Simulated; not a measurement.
# GdSi2O: one candidate of a structure search, part 2 of 4

The task: take a trial cell of GdSi2O to zero force and stress.

DFT PBE, scalar-relativistic, plane waves, PAW. Earlier steps stand in the parts before.

## Step 3: Rough relaxation on the coarse mesh

input.yaml: that of step 2 with these lines changed.

```diff
@@ -26 +26,6 @@
   spin_polarized: true
+relax:
+  adjacent_minimum: "off"
+  f_tol: 0.04
+  max_steps: 70
+  cell: { stress_tol: 0.4 }
```

On the command line:

```bash
$ dft run input.yaml --threads 1 --pin off --max-ram 2560MiB --backend cpu --events-out ev --progress --plain --runs-dir out
```

Log:

```text
Warning: RAYON_NUM_THREADS=1 ignored (pool sized by the plan → 1); use --threads N
Gd: projections on atomic orbitals take those of the free atom [Kr 4d10] 4f7 5s2 5p6 5d1 6s2, of charge +0.00 (hamiltonian.pseudopotentials.projection_atoms); the dataset's partial waves leave at most 2.5e-4 of an orbital's norm unspanned inside its sphere
Engine: dft, x86_64-unknown-linux-gnu
Pseudopotentials: kind: paw
Pseudopotential: Gd, paw, valence charge 18, recommended cutoff 420 eV (normal), Gd.paw
Pseudopotential: Si, paw, valence charge 4, recommended cutoff 420 eV (normal), Si.paw
Pseudopotential: O, paw, valence charge 6, recommended cutoff 420 eV (normal), O.paw
Functional definition: PBE
  parameter kappa = 0.804
  parameter beta = 0.06672455060314922
  exchange = pbe_x(kappa = kappa, mu = beta*pi^2/3)
  correlation = pbe_c(beta = beta)
Crystal: 4 atoms, lattice volume = 69.750 Å³
Basis set: ecut = 420 eV, 1369 PW (Γ), exchange–correlation on 50×50×72 points (8 copies of the dense FFT grid, shifted against one another)
Bands: 24, of which v1, the nominal top of the filled ones, is band 16 counted from 1 (15 counted from 0)
Symmetry: 8 space group operations
Space group: P-4m2 (ITA 115), of the structure as read, at distance tolerance 4.1e-5 Å
Magnetic group: BNS 115.283 (UNI 943), of the structure as read, at distance tolerance 4.1e-5 Å
k-points: 30 of 144 (time reversal used)
Non-local potential: Gd, projectors of the file, l = 0: 3, l = 1: 2, l = 2: 2, l = 3: 3
Non-local potential: Si, projectors of the file, l = 0: 2, l = 1: 2, l = 2: 2
Non-local potential: O, projectors of the file, l = 0: 2, l = 1: 2, l = 2: 1
PAW form: soft (Blöchl's): semilocal exchange-correlation on the pseudo side does not see the compensation charge
PAW one-centre angular grid: Gd, 590 points (default); XC on 64 Gauss nodes
PAW one-centre angular grid: Si, 110 points (default); XC on 64 Gauss nodes
PAW one-centre angular grid: O, 110 points (default); XC on 64 Gauss nodes
Initial density: superposition of atomic densities (chi_scale 0.1, normalization cell, long waves kept (reshape's long-wave potential 0.10 eV rms))
Starting moments: Σ|m| = 7 μB on 1 of 4 sites
Initial wavefunctions: pseudopotential atomic-orbital guess
Functional: x = pbe(κ = 0.804, μ = 0.2195149727645171), c = pbe(β = 0.06672455060314922)
SCF iter   1: F=—  HF=-11204.024403 eV  |F-HF|=—  |Δ(HF+E_count)|=         —  Δρ=5.58e-1 (↑2.48e-1 ↓5.58e-1)  dr2=7.10e2  dr2_m=2.19e1  M=2.465 μB ∫|m|=2.465 μB  β_m=0.03  ethr=3.10e-3  ⟨swp⟩=6.2  Hψ=7717  notcnv=0
Mixer restart at iter 1: flushing history
preconditioner: auto → Kerker (q_TF=auto, 2.396 Å⁻¹)  [metal: Δε(μ)=0.070 eV  Ē_g=9.608 eV  σ=0.100 eV  W_gap=0.37  n_scr=16 (ndim 8)  ℏωp=23.1 eV  f_vac=0.000  D(μ)=1.72/eV (n_scr^D=14)]
spin=Collinear: Kerker preconditioning applied to the charge; magnetization (m = ρ↑ − ρ↓) channel mixes plain (no charge-response kernel on spin).
SCF iter   2: F=—  HF=-11189.109219 eV  |F-HF|=—  |Δ(HF+E_count)|=    1.49e1  Δρ=4.50e-1 (↑2.33e-1 ↓4.50e-1)  dr2=5.61e2  dr2_m=1.23e1  M=2.824 μB ∫|m|=2.834 μB  β_m=0.03  ethr=3.10e-3  ⟨swp⟩=3.3  Hψ=3459  notcnv=0  defer=118
Mixer restart at iter 2: flushing history
SCF iter   3: F=—  HF=-11178.282824 eV  |F-HF|=—  |Δ(HF+E_count)|=    1.08e1  Δρ=2.23e-1 (↑2.13e-1 ↓2.23e-1)  dr2=3.00e2  dr2_m=1.82e0  M=4.622 μB ∫|m|=4.882 μB  β_m=0.06  ethr=3.10e-3  ⟨swp⟩=4.2  Hψ=3587  notcnv=0  defer=109
Mixer restart at iter 3: flushing history
SCF iter   4: F=—  HF=-11169.867050 eV  |F-HF|=—  |Δ(HF+E_count)|=    8.42e0  Δρ=1.98e-1 (↑1.64e-1 ↓1.98e-1)  dr2=1.12e2  dr2_m=1.08e1  M=6.757 μB ∫|m|=6.960 μB  β_m=0.66  ethr=3.10e-3  ⟨swp⟩=4.0  Hψ=3446  notcnv=0  defer=96
Mixer restart at iter 4: flushing history
SCF iter   5: F=—  HF=-11161.123781 eV  |F-HF|=—  |Δ(HF+E_count)|=    8.74e0  Δρ=1.14e-1 (↑6.26e-2 ↓1.14e-1)  dr2=1.46e1  dr2_m=3.61e0  M=7.359 μB ∫|m|=7.388 μB  β_m=0.14  ethr=3.10e-3  ⟨swp⟩=4.5  Hψ=4304  notcnv=0  defer=62
Mixer restart at iter 5: flushing history
SCF iter   6: F=—  HF=-11160.623586 eV  |F-HF|=—  |Δ(HF+E_count)|=   5.00e-1  Δρ=9.84e-2 (↑5.85e-2 ↓9.84e-2)  dr2=1.38e1  dr2_m=2.69e0  M=7.339 μB ∫|m|=7.369 μB  β_m=0.26  ethr=3.10e-3  ⟨swp⟩=2.4  Hψ=2298  notcnv=0  defer=57
Mixer restart at iter 6: flushing history
SCF iter   7: F=—  HF=-11159.944379 eV  |F-HF|=—  |Δ(HF+E_count)|=   6.79e-1  Δρ=7.38e-2 (↑5.09e-2 ↓7.38e-2)  dr2=1.27e1  dr2_m=1.46e0  M=7.295 μB ∫|m|=7.327 μB  β_m=0.57  ethr=3.10e-3  ⟨swp⟩=2.5  Hψ=2086  notcnv=0  defer=57
Mixer restart at iter 7: flushing history
SCF iter   8: F=—  HF=-11159.120252 eV  |F-HF|=—  |Δ(HF+E_count)|=   8.24e-1  Δρ=4.21e-2 (↑3.78e-2 ↓4.21e-2)  dr2=1.03e1  dr2_m=3.05e-1  M=7.286 μB ∫|m|=7.317 μB  β_m=1.00  ethr=3.10e-3  ⟨swp⟩=2.4  Hψ=2418  notcnv=0  defer=58
SCF iter   9: F=—  HF=-11158.327455 eV  |F-HF|=—  |Δ(HF+E_count)|=   7.93e-1  Δρ=5.11e-2 (↑3.61e-2 ↓5.11e-2)  dr2=4.68e0  dr2_m=6.20e-2  M=7.396 μB ∫|m|=7.433 μB  β_m=0.21  ethr=3.10e-3  ⟨swp⟩=5.1  Hψ=4237  notcnv=0  defer=56
Mixer restart at iter 9: flushing history
spin-set hold released at iteration 9 (site moments contracting): the magnetisation degrees of freedom join the quasi-Newton model from the next iteration; the mixer history was flushed
SCF iter  10: F=—  HF=-11158.390426 eV  |F-HF|=—  |Δ(HF+E_count)|=   6.30e-2  Δρ=2.17e-2 (↑1.49e-2 ↓2.17e-2)  dr2=5.75e-1  dr2_m=1.67e-1  M=7.621 μB ∫|m|=7.660 μB  β_m=0.30  ethr=3.10e-3  ⟨swp⟩=3.5  Hψ=3613  notcnv=0  defer=53
SCF iter  11: F=—  HF=-11158.991750 eV  |F-HF|=—  |Δ(HF+E_count)|=   6.01e-1  Δρ=2.06e-2 (↑1.14e-2 ↓2.06e-2)  dr2=3.82e-1  dr2_m=1.22e-1  M=7.698 μB ∫|m|=7.741 μB  β_m=0.65  ethr=1.80e-3  ⟨swp⟩=1.6  Hψ=1948  notcnv=0  defer=53
SCF iter  12: F=—  HF=-11159.597857 eV  |F-HF|=—  |Δ(HF+E_count)|=   6.06e-1  Δρ=8.97e-3 (↑8.97e-3 ↓8.44e-3)  dr2=2.45e-1  dr2_m=5.22e-3  M=7.838 μB ∫|m|=7.904 μB  β_m=0.56  ethr=1.19e-3  ⟨swp⟩=3.2  Hψ=3129  notcnv=0  defer=53
SCF iter  13: F=—  HF=-11159.577419 eV  |F-HF|=—  |Δ(HF+E_count)|=   2.04e-2  Δρ=2.50e-3 (↑2.50e-3 ↓2.43e-3)  dr2=2.72e-2  dr2_m=8.28e-4  M=7.798 μB ∫|m|=7.868 μB  β_m=0.77  ethr=7.67e-4  ⟨swp⟩=2.2  Hψ=2453  notcnv=0  defer=51
SCF iter  14: F=—  HF=-11159.580053 eV  |F-HF|=—  |Δ(HF+E_count)|=   2.63e-3  Δρ=1.82e-3 (↑1.62e-3 ↓1.82e-3)  dr2=1.91e-2  dr2_m=5.28e-5  M=7.779 μB ∫|m|=7.851 μB  β_m=0.88  ethr=8.51e-5  ⟨swp⟩=2.3  Hψ=2372  notcnv=0  defer=51
SCF iter  15: F=—  HF=-11159.580720 eV  |F-HF|=—  |Δ(HF+E_count)|=   6.67e-4  Δρ=1.18e-3 (↑1.18e-3 ↓1.12e-3)  dr2=5.53e-3  dr2_m=1.19e-5  M=7.756 μB ∫|m|=7.831 μB  β_m=0.88  ethr=5.97e-5  ⟨swp⟩=2.5  Hψ=2553  notcnv=0  defer=51
SCF iter  16: F=—  HF=-11159.580315 eV  |F-HF|=—  |Δ(HF+E_count)|=   4.04e-4  Δρ=6.05e-4 (↑6.05e-4 ↓1.67e-4)  dr2=1.79e-4  dr2_m=8.93e-5  M=7.748 μB ∫|m|=7.824 μB  β_m=0.82  ethr=1.73e-5  ⟨swp⟩=2.0  Hψ=1796  notcnv=0  defer=51
SCF iter  17: F=—  HF=-11159.580309 eV  |F-HF|=—  |Δ(HF+E_count)|=   6.80e-6  Δρ=1.94e-4 (↑1.94e-4 ↓1.91e-4)  dr2=9.26e-6  dr2_m=2.20e-5  M=7.749 μB ∫|m|=7.824 μB  β_m=0.91  ethr=5.58e-7  ⟨swp⟩=2.4  Hψ=2292  notcnv=0  defer=51
SCF iter  18: F=—  HF=-11159.580305 eV  |F-HF|=—  |Δ(HF+E_count)|=   4.06e-6  Δρ=3.52e-5 (↑1.54e-5 ↓3.52e-5)  dr2=1.32e-6  dr2_m=2.75e-7  M=7.750 μB ∫|m|=7.824 μB  β_m=0.96  ethr=2.89e-8  ⟨swp⟩=2.0  Hψ=2384  notcnv=0  defer=51
iter 19 did not close the SCF: its close was put off until two iterations running show no level that it waits for move by more than its bar (scf_convergence_deferred on its scf_iter line)
SCF iter  19: F=-11159.580305 eV  HF=-11159.580305 eV  |F-HF|=1.73e-8  |Δ(HF+E_count)|=   6.50e-7  Δρ=8.15e-6 (↑3.64e-6 ↓8.15e-6)  dr2=5.40e-8  dr2_m=1.35e-8  M=7.750 μB ∫|m|=7.824 μB  β_m=0.98  ethr=3.13e-10  ⟨swp⟩=8.8  Hψ=8620  notcnv=0
iter 20 did not close the SCF: its close was put off until two iterations running show no level that it waits for move by more than its bar (scf_convergence_deferred on its scf_iter line)
SCF iter  20: F=-11159.580305 eV  HF=-11159.580305 eV  |F-HF|=8.88e-10  |Δ(HF+E_count)|=   1.55e-8  Δρ=1.41e-6 (↑6.86e-7 ↓1.41e-6)  dr2=2.08e-9  dr2_m=2.78e-10  M=7.749 μB ∫|m|=7.824 μB  β_m=0.99  ethr=1.69e-10  ⟨swp⟩=2.7  Hψ=4754  notcnv=0
SCF iter  21: F=-11159.580305 eV  HF=-11159.580305 eV  |F-HF|=1.48e-9  |Δ(HF+E_count)|=   1.60e-9  Δρ=7.76e-7 (↑6.39e-7 ↓7.76e-7)  dr2=1.72e-9  dr2_m=8.91e-12  M=7.750 μB ∫|m|=7.824 μB  ethr=6.50e-12  ⟨swp⟩=1.0  Hψ=4038  notcnv=0
SCF 1 converged in 21 iterations: F = -11159.580305 eV  dr2 = 1.72e-9
relax step   1: F+E_penalty+E_count = -11159.58030528 eV  Δ(F+E_penalty+E_count) = +0.000e0 eV  max|allowed force component| = 9.915e0 eV/Å  Δτ_max = 0.0000 Å  P = +39.049 GPa  Ω = 69.750 Å³  (21 SCF iters, dr2 threshold 1.00e-7 eV, accepted)
[... from here on, the SCF cycles and remarks between the steps are left out ...]
relax step   2: F+E_penalty+E_count = -11163.70061048 eV  Δ(F+E_penalty+E_count) = -4.120e0 eV  max|allowed force component| = 6.917e0 eV/Å  Δτ_max = 0.1972 Å  P = +21.540 GPa  Ω = 73.925 Å³  energy of the carried Pulay correction = -5.257e-3 eV  (9 SCF iters, dr2 threshold 4.00e-7 eV, accepted)
relax step   3: F+E_penalty+E_count = -11166.44576686 eV  Δ(F+E_penalty+E_count) = -2.745e0 eV  max|allowed force component| = 4.736e0 eV/Å  Δτ_max = 0.1974 Å  P = +11.659 GPa  Ω = 76.257 Å³  energy of the carried Pulay correction = -8.062e-3 eV  (12 SCF iters, dr2 threshold 4.00e-7 eV, accepted)
relax step   4: F+E_penalty+E_count = -11168.15854643 eV  Δ(F+E_penalty+E_count) = -1.713e0 eV  max|allowed force component| = 2.628e0 eV/Å  Δτ_max = 0.1948 Å  P = +5.345 GPa  Ω = 77.539 Å³  energy of the carried Pulay correction = -9.567e-3 eV  (10 SCF iters, dr2 threshold 4.00e-7 eV, accepted)
relax step   5: F+E_penalty+E_count = -11169.04136236 eV  Δ(F+E_penalty+E_count) = -8.828e-1 eV  max|allowed force component| = 4.041e-1 eV/Å  Δτ_max = 0.1948 Å  P = +2.881 GPa  Ω = 77.435 Å³  energy of the carried Pulay correction = -9.445e-3 eV  (9 SCF iters, dr2 threshold 4.00e-7 eV, accepted)
relax step   6: F+E_penalty+E_count = -11169.10872215 eV  Δ(F+E_penalty+E_count) = -6.736e-2 eV  max|allowed force component| = 9.663e-2 eV/Å  Δτ_max = 0.0281 Å  P = +0.244 GPa  Ω = 79.743 Å³  energy of the carried Pulay correction = -1.209e-2 eV  (10 SCF iters, dr2 threshold 4.00e-7 eV, accepted)
relax step   7: F+E_penalty+E_count = -11169.12198333 eV  Δ(F+E_penalty+E_count) = -1.326e-2 eV  max|allowed force component| = 1.773e-1 eV/Å  Δτ_max = 0.0112 Å  P = -0.607 GPa  Ω = 80.300 Å³  energy of the carried Pulay correction = -1.272e-2 eV  (8 SCF iters, dr2 threshold 4.00e-7 eV, accepted)
relax step   8: F+E_penalty+E_count = -11169.19843437 eV  Δ(F+E_penalty+E_count) = -7.645e-2 eV  max|allowed force component| = 3.071e-1 eV/Å  Δτ_max = 0.0578 Å  P = -2.652 GPa  Ω = 80.446 Å³  energy of the carried Pulay correction = -1.288e-2 eV  (12 SCF iters, dr2 threshold 4.00e-7 eV, accepted)
relax step   9: F+E_penalty+E_count = -11169.33426829 eV  Δ(F+E_penalty+E_count) = -1.358e-1 eV  max|allowed force component| = 2.928e-1 eV/Å  Δτ_max = 0.0649 Å  P = -4.911 GPa  Ω = 79.219 Å³  energy of the carried Pulay correction = -1.150e-2 eV  (12 SCF iters, dr2 threshold 4.00e-7 eV, accepted)
relax step  10: F+E_penalty+E_count = -11169.50771255 eV  Δ(F+E_penalty+E_count) = -1.734e-1 eV  max|allowed force component| = 2.258e-1 eV/Å  Δτ_max = 0.0585 Å  P = -6.879 GPa  Ω = 76.434 Å³  energy of the carried Pulay correction = -8.271e-3 eV  (11 SCF iters, dr2 threshold 4.00e-7 eV, accepted)
relax step  11: F+E_penalty+E_count = -11169.76463002 eV  Δ(F+E_penalty+E_count) = -2.569e-1 eV  max|allowed force component| = 3.385e-1 eV/Å  Δτ_max = 0.0319 Å  P = -2.818 GPa  Ω = 69.337 Å³  energy of the carried Pulay correction = +5.371e-4 eV  (11 SCF iters, dr2 threshold 4.00e-7 eV, accepted)
relax step  12: F+E_penalty+E_count = -11169.69951555 eV  Δ(F+E_penalty+E_count) = +6.511e-2 eV  max|allowed force component| = 1.069e0 eV/Å  Δτ_max = 0.0999 Å  P = -1.640 GPa  Ω = 63.838 Å³  energy of the carried Pulay correction = +8.006e-3 eV  (10 SCF iters, dr2 threshold 4.00e-7 eV, rejected (line search))
relax step  13: F+E_penalty+E_count = -11169.81083995 eV  Δ(F+E_penalty+E_count) = -4.621e-2 eV  max|allowed force component| = 1.736e-1 eV/Å  Δτ_max = 0.0230 Å  P = +1.688 GPa  Ω = 65.308 Å³  energy of the carried Pulay correction = +5.950e-3 eV  (13 SCF iters, accepted)
relax step  14: F+E_penalty+E_count = -11169.81940053 eV  Δ(F+E_penalty+E_count) = -8.561e-3 eV  max|allowed force component| = 4.712e-3 eV/Å  Δτ_max = 0.0119 Å  P = +0.083 GPa  Ω = 65.587 Å³  energy of the carried Pulay correction = +5.565e-3 eV  (7 SCF iters, dr2 threshold 4.00e-7 eV, accepted)
relax step  15: F+E_penalty+E_count = -11170.21817732 eV  Δ(F+E_penalty+E_count) = -3.988e-1 eV  max|allowed force component| = 2.375e-2 eV/Å  Δτ_max = 0.0000 Å  P = +5.058 GPa  Ω = 65.587 Å³  stress off target by 1.38e1 GPa  SCF on the basis re-selected at this cell (its energy is not comparable with the rows above)  (9 SCF iters)
relax step  16: F+E_penalty+E_count = -11170.33258762 eV  Δ(F+E_penalty+E_count) = -1.144e-1 eV  max|allowed force component| = 9.239e-2 eV/Å  Δτ_max = 0.0056 Å  P = +3.157 GPa  Ω = 65.562 Å³  energy of the carried Pulay correction = +2.430e-6 eV  (8 SCF iters, dr2 threshold 4.00e-7 eV, accepted)
relax step  17: F+E_penalty+E_count = -11170.37615793 eV  Δ(F+E_penalty+E_count) = -4.357e-2 eV  max|allowed force component| = 2.380e-2 eV/Å  Δτ_max = 0.0085 Å  P = -0.659 GPa  Ω = 67.203 Å³  energy of the carried Pulay correction = -2.109e-3 eV  (11 SCF iters, dr2 threshold 4.00e-7 eV, accepted)
relax step  18: F+E_penalty+E_count = -11170.37844104 eV  Δ(F+E_penalty+E_count) = -2.283e-3 eV  max|allowed force component| = 6.825e-4 eV/Å  Δτ_max = 0.0016 Å  P = -0.011 GPa  Ω = 66.758 Å³  energy of the carried Pulay correction = -1.547e-3 eV  (8 SCF iters, dr2 threshold 4.00e-7 eV, accepted)
relax step  19: F+E_penalty+E_count = -11170.38332398 eV  Δ(F+E_penalty+E_count) = -4.883e-3 eV  max|allowed force component| = 1.392e-3 eV/Å  Δτ_max = 0.0000 Å  P = +0.099 GPa  Ω = 66.758 Å³  stress off target by 2.38e-1 GPa  SCF on the basis re-selected at this cell (its energy is not comparable with the rows above)  (6 SCF iters)
basis re-selected at this cell: Δ(F+E_penalty+E_count) = -4.883e-3 eV, ΔP = +0.110 GPa vs the last step (what re-selecting the basis moved, of the pressure what is left beyond the Pulay correction that the steps carried, after the strain that the cell walked since its last selection, with what the two solves' SCF thresholds leave and, on support functions, any second-order correction that the steps lacked; it is no measure of the basis error at this ecutwfc). The dense FFT grid was sized anew with the basis: this SCF ran on 20×20×50 points, the steps before it on 24×24×48, so part of this shift can come from that change (see relax.cell in the input reference). This SCF's stress stands 2.38e-1 GPa from its target on what of the cell is left free (relax.cell.stress_tol is 4.00e-1 GPa) and its largest allowed force component is 1.39e-3 eV/Å (relax.f_tol is 4.00e-2 eV/Å): within both
SCF converged after 6 iterations
Magnetization: 7.0881 μB (19.5441 up, 12.4559 down)
Absolute magnetization: 7.3941 μB (∫|ρ↑−ρ↓|, with the PAW one-centre terms)
Spin contamination: 0.1296 ħ² per cell (⟨S²⟩ above its minimum at these occupations)
Per-site moments (μB) at R_I (Å): [(7.010230336884505, 1.177538647732197), (-0.019222169070280074, 0.8177139014723632), (-0.019222169070279935, 0.8177139014723633), (-0.017009600242379207, 0.8177139014723632)]
Free energy (F): -11170.383324 eV
Harris-Foulkes:  -11170.383324 eV  (|F-HF|=1.51e-9)
Internal energy: -11170.376241 eV  (E = F + TS)
E sigma→0 (E₀):  -11170.379782 eV
Entropy (-TS):   -0.007083 eV (-1.771 meV/atom)
Fermi energy:    11.837127 eV
--- Per-component energies (eV) ---
  E_band       = 11.938230
  E_kinetic    = 663.624110
  E_local      = -2936.546413  (includes V_loc(G=0)·N_el)
  E_nonlocal   = 386.617300
  E_hartree    = 1242.431265
  E_xc         = -419.427380
  E_vxc        = -443.458768  (∫ρ·V_xc dr)
  E_paw        = -7631.439971  (= ΣΔE_a)
  E_vpaw       = -143.160814  (= ΣTr[D̂ρ^β])
  E_aug_tail   = 0.002396  (compensation charges beyond the density's cutoff)
  E_ewald      = -2475.637547
  E_smearing   = -0.007083  (= −TS)
  E_closure    = -0.000000  (closes the sum)
  Σ components = -11170.383324   (vs F -11170.383324, Δ=0.00e0)
--- Forces (eV/Å), atoms counted from 1 ---
  atom   1  Gd    -0.00000000    -0.00000000     0.00000000
  atom   2  Si    -0.00000000    -0.00000000    -0.00139164
  atom   3  Si    -0.00000000    -0.00000000     0.00139164
  atom   4  O      0.00000000     0.00000000     0.00000000
  max |Σ_I F_I| component: 1.96e-16 eV/Å
--- Stress (GPa, compression-positive) ---
        0.029832      -0.000000       0.000000
       -0.000000       0.029832      -0.000000
        0.000000      -0.000000       0.237782
  P = ⅓ Tr σ = 0.0991 GPa (0.991 kbar)
--- Band table (eV; the first three rows and the last of 60) ---
  k-point 0 ↑: bands = ["-33.0616", "-10.6685", "-10.4664", "-9.6814", "-9.6814", "0.8682", "3.1929", "5.2568", "5.2568", "7.5030", "7.5578", "7.6097", "7.6097", "7.6282", "7.7695", "7.7895", "7.7895", "8.6103", "10.4619", "11.2454", "14.5148", "14.8750", "14.8750", "17.2598"]
  k-point 1 ↑: bands = ["-33.0616", "-10.6984", "-10.4335", "-9.6814", "-9.6814", "0.7178", "3.6061", "5.2565", "5.2565", "6.8047", "7.5306", "7.6097", "7.6097", "7.6274", "7.7695", "7.7889", "7.7889", "9.1409", "10.3359", "11.2395", "14.4756", "15.0163", "15.0163", "17.0446"]
  k-point 2 ↑: bands = ["-33.0616", "-10.7223", "-10.4066", "-9.6814", "-9.6814", "0.5918", "4.1108", "5.2559", "5.2559", "6.1482", "7.5301", "7.6097", "7.6097", "7.6266", "7.7695", "7.7882", "7.7882", "9.5788", "10.1248", "11.2171", "14.4804", "15.2096", "15.2096", "16.5811"]
  k-point 29 ↓: bands = ["-29.5470", "-9.5147", "-9.0332", "-9.0332", "-7.8466", "2.4321", "2.4321", "3.4554", "8.6641", "8.6641", "8.7634", "9.4260", "9.7674", "11.2846", "12.5343", "12.5343", "12.8190", "12.8190", "13.0084", "13.0694", "13.1691", "13.2956", "13.2956", "15.6101"]
--- Relaxed structure (17 steps of the walk, 16 accepted, 2 SCFs on fresh bases) ---
  F+E_penalty+E_count = -11170.38332398 eV   max|allowed force component| = 1.392e-3 eV/Å   (the final SCF, on the basis selected at the relaxed cell)
  cell:  # Å, volume = 66.7583 Å³
    - [2.990001466831512, 5.960610401347365e-34, -1.7711528049717886e-32]
    - [1.1069705031073679e-33, 2.990001466831512, 0.0]
    - [-2.5615887797086374e-32, 0.0, 7.467278122740705]
  atoms:
    - { symbol: Gd, position: [-8.687271971862959e-33, -6.588873714519077e-82, 0.49999999999999994] }
    - { symbol: Si, position: [0.49999999999999994, -2.9773691525585406e-67, 0.17433128792776212] }
    - { symbol: Si, position: [4.26592342737084e-34, 0.49999999999999994, 0.8256687120722377] }
    - { symbol: O, position: [0.49999999999999994, 0.49999999999999994, -1.565212569355898e-18] }
--- Löwdin populations: 4 sites ---
  site symbol       q [e]    m [muB]
     0     Gd     18.0555     7.2668
     1     Si      3.5592    -0.0704
     2     Si      3.5592    -0.0704
     3      O      6.6276    -0.0208
  spilling = 0.006205 (of n_electrons = 32.000000)
```

It took 6.6 min on 1 thread of AMD EPYC (Zen 3), shared host; peak memory 0.47 GiB.

The steps of the relaxation:

| step | E - E(step 1) (eV/cell) | largest force component (eV/Å) | pressure (GPa) | volume (Å³) |
| --- | --- | --- | --- | --- |
| 1 | 0.0000 | 9.9149 | 39.05 | 69.75 |
| 2 | -4.1203 | 6.9171 | 21.54 | 73.93 |
| 3 | -6.8655 | 4.7364 | 11.66 | 76.26 |
| 4 | -8.5782 | 2.6280 | 5.34 | 77.54 |
| 5 | -9.4611 | 0.4041 | 2.88 | 77.44 |
| 6 | -9.5284 | 0.0966 | 0.24 | 79.74 |
| 7 | -9.5417 | 0.1773 | -0.61 | 80.30 |
| 8 | -9.6181 | 0.3071 | -2.65 | 80.45 |
| 9 | -9.7540 | 0.2928 | -4.91 | 79.22 |
| 10 | -9.9274 | 0.2258 | -6.88 | 76.43 |
| 11 | -10.1843 | 0.3385 | -2.82 | 69.34 |
| 12 | -10.1192 | 1.0694 | -1.64 | 63.84 |
| 13 | -10.2305 | 0.1736 | 1.69 | 65.31 |
| 14 | -10.2391 | 0.0047 | 0.08 | 65.59 |
| 15 | -10.6379 | 0.0237 | 5.06 | 65.59 |
| 16 | -10.7523 | 0.0924 | 3.16 | 65.56 |
| 17 | -10.7959 | 0.0238 | -0.66 | 67.20 |
| 18 | -10.7981 | 0.0007 | -0.01 | 66.76 |
| 19 | -10.8030 | 0.0014 | 0.10 | 66.76 |

Step 1 is the start. Steps 15, 19 each repeat the geometry before them on a plane-wave basis chosen anew, so the energy can jump there without any move. Step 12 was tried and not accepted.

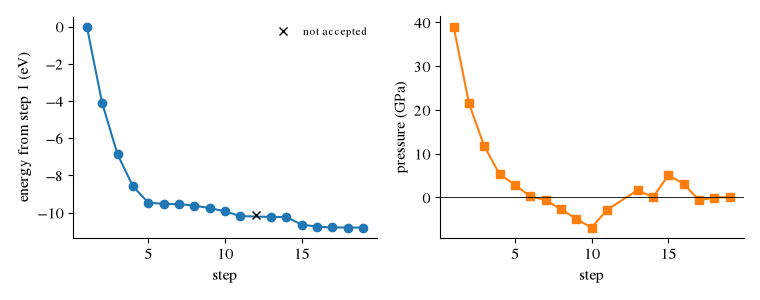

Energy and pressure along the relaxation.

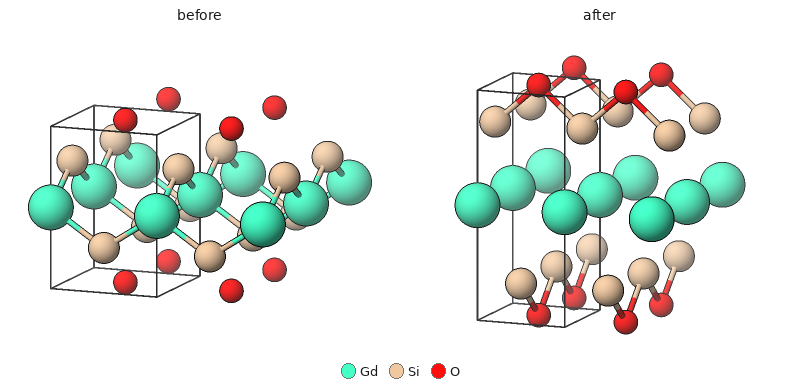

Before and after, at one scale.

|  | before | after | change |
| --- | --- | --- | --- |
| a (Å) | 3.640 | 2.990 | -17.9 % |
| b (Å) | 3.640 | 2.990 | -17.9 % |
| c (Å) | 5.264 | 7.467 | +41.8 % |
| volume (Å³/atom) | 17.44 | 16.69 | -4.3 % |
| shortest distance (Å) | 2.167 | 1.982 | -8.5 % |
| space group (0.01 Å) | P-4m2 | P-4m2 | same |

Forces and stress were held to the start's 8 operations: a distortion of lower symmetry was not tested.

Per atom:

| atom | moment in the atom's sphere (μB) | Löwdin electrons |
| --- | --- | --- |
| Gd1 | 7.01 | 18.06 |
| Si2 | -0.02 | 3.56 |
| Si3 | -0.02 | 3.56 |
| O4 | -0.02 | 6.63 |

The Löwdin counts miss 0.20 of the 32 electrons, which the atomic orbitals do not span, so they are no charges.

(Part 2 of 4 ends here.)
